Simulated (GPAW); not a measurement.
Two runs for the S K edge of atom 2 in TaS2 (R-3m). Run A: GPAW, LDA, excited-electron core hole (neutral cell), 9-atom cell with 5.8 Å between holes, 4×4×4 k points, dipole transitions, Gaussian full width 0.9 eV up to 4 eV, rising linearly to 3.5 eV at 25 eV, without spin-orbit coupling. Run B differs in one choice.

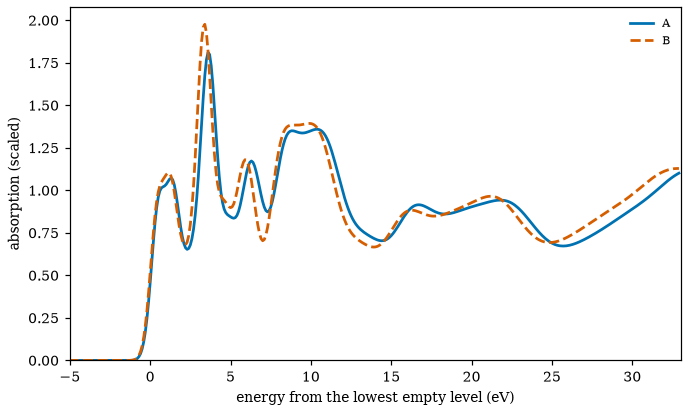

Energy from the lowest empty level; intensity scaled to a mean of 1 over the first 20 eV.

The database entry behind the starting cell has ideal inner coordinates that were not refined, so it need not match the best structure at ambient conditions.

Q: What was changed?
a) the k mesh of the spectrum
b) the volume of the cell
c) the broadening
d) the plane-wave cutoff

(b): run B changes the volume scale from 1 to 1.06. Against the first run the r.m.s. difference is 11 %. The highest intensity below 16 eV goes from 3.6 eV (1.81) to 3.4 eV (1.98). Other settings could leave a like mark; this is the one that was changed.

Measured cost of the runs behind these results (GPAW, LDA, TaS2, cutoff 430 eV), all on 2 MPI ranks of Arm Neoverse V2, shared host:

| run | atoms | k-mesh | spectrum's k-mesh | empty bands | core hole | wall time |
| --- | --- | --- | --- | --- | --- | --- |
| SCF | 3 | 9×9×9 | – | – | – | 74 s |
| core-level spectrum | 9 | 4×4×3 | 4×4×4 | 122 | XCH | 4.4 min |
| core-level spectrum | 9 | 4×4×3 | 4×4×4 | 128 | XCH | 5 min |

[Hosts, paths, dates, database ids (printed as entryN), source tags and the programs' standing remarks are cut or masked in the printed files.]

[Lists of maxima count a maximum above −3 eV only where it reaches 4 % of the highest in the window and stands out from its surroundings by 2 % of it (1.5 % where it reaches 55 %); shoulders and weaker maxima are passed over, and of the rest the first, up to two pre-edge ones and the few strongest are named.]
